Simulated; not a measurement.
# CF2I (charge +1): single-point calculation

CF2I, charge +1, computed with RKS PBE-D4/def2-TZVPP.

The geometry comes from this level: PBE0-D4/def2-TZVP.

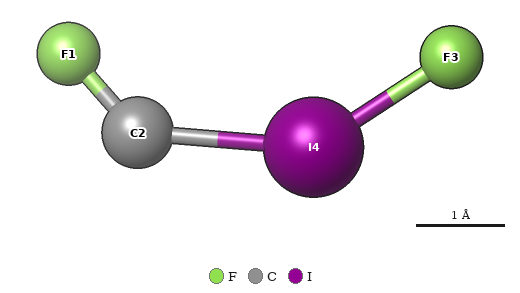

**Figure 1.** The structure (ball-and-stick view, seen at a tilt; atoms are numbered from 1 in the order of the input). Bond lengths as drawn: C–F 1.21 Å, C–I 2.03 Å and F–I 1.89 Å.

### Input
```yaml
crystal:
  periodic: [false, false, false]
  atoms:
    - {symbol: F, position_ang: [-0.300183, 0.349146, 1.266884]}
    - {symbol: C, position_ang: [-0.030677, 0.018230, 0.130923]}
    - {symbol: F, position_ang: [-1.461382, 2.007753, -2.648948]}
    - {symbol: I, position_ang: [-0.484005, 0.674723, -1.739070]}
basis:
  gaussian: {orbitals: def2-TZVPP}
total_charge: 1
hamiltonian: {xc: pbe, dispersion: d4}
```

Launched with:
```bash
dft run in.yaml --threads 2 --pin off --events-out ev --progress --plain --max-ram 4352MiB
```

### Output
```
Functional definition: PBE
  name "PBE"
  cite "Perdew, Burke & Ernzerhof, Phys. Rev. Lett. 77, 3865 (1996) doi:10.1103/PhysRevLett.77.3865"
  parent pbe
  parameter kappa = 0.804
  parameter beta = 0.06672455060314922
  exchange = pbe_x(kappa = kappa, mu = beta*pi^2/3)
  correlation = pbe_c(beta = beta)
859 factors; their error is unknown
mean field evaluation 1: about -14530.3626 eV, gradient 1.1e2 eV
mean field evaluation 2: about -14345.9657 eV, gradient 3.3e2 eV
mean field evaluation 4: about -14534.1393 eV, gradient 1.0e2 eV
mean field evaluation 8: about -14555.2254 eV, gradient 2.8e0 eV
mean field evaluation 16: about -14555.2287 eV, gradient 9.1e-3 eV
mean field -14555.22868891 eV, -534.8947884292 hartree, gradient 4.6e-5 eV, S^2 0.000000; 0 other end points of the search recorded, 0 dependent functions left out
reference -14555.22871821 eV, -534.8947895058 hartree; 24, 24 occupied and 119, 119 virtual orbitals, 859 factors
Total energy: -14555.29575940 eV, -534.8972532240 hartree
```

### Results in brief

```csv
quantity,value
outcome,converged
total energy,−14555.2958 eV
mean-field energy,−14555.2287 eV
dispersion energy,−0.0670 eV
SCF solution under orbital rotations,stable
hardware,"2 threads of Intel Xeon @ 2.50GHz, 15 GiB of memory available, shared host"
wall time,1.2 s (CPU time 2.3 s)
peak memory,0.16 GiB
```
